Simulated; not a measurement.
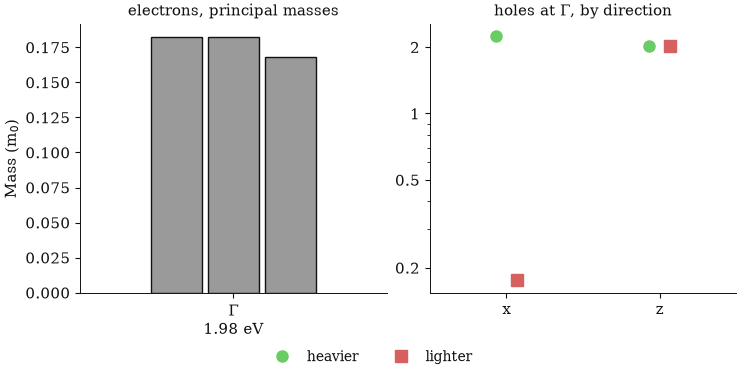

Effective masses at the band extrema of wurtzite GaN, space group P6_3mc (No. 186), 4 atoms in the cell (a = 3.180 Å, c = 5.166 Å (hexagonal axes)), in units of the free-electron mass, from finite differences of the levels. Left, the three principal masses of each conduction valley, with its energy above the valence top; right, the masses of the bands that meet at the valence top.

LDA, all-electron LAPW, no spin polarisation, no spin-orbit coupling, 8×8×4 k mesh.

Q: What are the masses of the lowest valley?

A: It lies at Γ, 1.98 eV above the valence top, with one mass of 0.168 and two of 0.183. Its 1 equivalent valley gives a density-of-states mass N^(2/3) (m1 m2 m3)^(1/3) = 0.178.

Q: How do the hole masses depend on direction?

A: Along x (in the plane) 2.25 and 0.175; along z (along c) 2.02 and 2.02.

Not shown: a further valence band at Γ, 0.063 eV under the top. Spin-orbit coupling would mix bands so close.

LDA, GGA and most meta-GGA functionals understate gaps. Without spin-orbit coupling the bands that meet at the top aren't the heavy and light holes of experiment. An understated gap makes light masses too light.

Time and hardware: the run behind this (4 atoms in its input) took 30 s of wall time on one thread of Arm Neoverse V2, with a peak memory of 0.29 GiB. Launch command: `dft run input.yaml --threads 1 --pin off --max-ram 3072MiB --backend cpu --events-out ev --progress --plain --runs-dir out`. The host was shared, so the time is rough. The program was a development build.
